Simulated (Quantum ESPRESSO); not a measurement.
Two runs for the Ge K edge of atom 1 in Ca3GeN (Pm-3m). Run A: Quantum ESPRESSO XSpectra, LDA, excited-electron core hole (neutral cell), 10-atom cell with 6.7 Å between holes, 5×5×5 k points, dipole transitions, Lorentzian half width 0.4 eV. Run B differs in one choice.

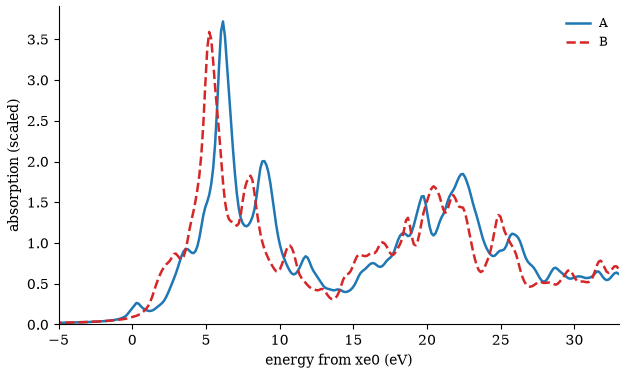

Energy from the energy zero of the input (xe0, at the border of filled and empty states); intensity scaled to a mean of 1 over the first 20 eV.

Q: What was changed?
a) the radius of the reconstruction
b) the k mesh of the field
c) the size of the supercell
d) the plane-wave cutoff

(c): run B changes the supercell atoms from 10 to 5. The scaled spectrum changes by 43 % r.m.s. A shift of -1.0 eV leaves 13 %. The highest intensity below 24 eV goes from 6.2 eV (3.72) to 5.2 eV (3.59). Other settings could leave a like mark; this is the one that was changed.

Wall times in the study that this comes from, which may hold more runs than are used here (LDA, Ca3GeN, cutoff 45 Ry), all on 4 MPI ranks of Intel Xeon Platinum 8488C (Sapphire Rapids), shared host:

| program | run | atoms | k-mesh | core hole | wall time |
| --- | --- | --- | --- | --- | --- |
| Quantum ESPRESSO's pw.x | SCF | 5 | 6×6×6 | – | 22 s |
| Quantum ESPRESSO's pw.x | SCF | 10 | 5×5×5 | XCH | 47 s |
| Quantum ESPRESSO's xspectra.x | absorption spectrum | 10 | 5×5×5 | XCH | 2.5 min |
| Quantum ESPRESSO's pw.x | SCF | 5 | 5×5×5 | XCH | 17 s |
| Quantum ESPRESSO's xspectra.x | absorption spectrum | 5 | 5×5×5 | XCH | 28 s |

Each time is that of one step. Some steps read the files of earlier runs, which need not all be listed here.

[Hosts, paths, dates, database ids (printed as entryN), source tags and the programs' standing remarks are cut or masked in the printed files.]

[Lists of maxima count a maximum above −3 eV only where it reaches 4 % of the highest in the window and stands out from its surroundings by 2 % of it (1.5 % where it reaches 55 %); shoulders and weaker maxima are passed over, and of the rest the first, up to two pre-edge ones and the few strongest are named.]

[This study's Quantum ESPRESSO runs used version 7.5.]
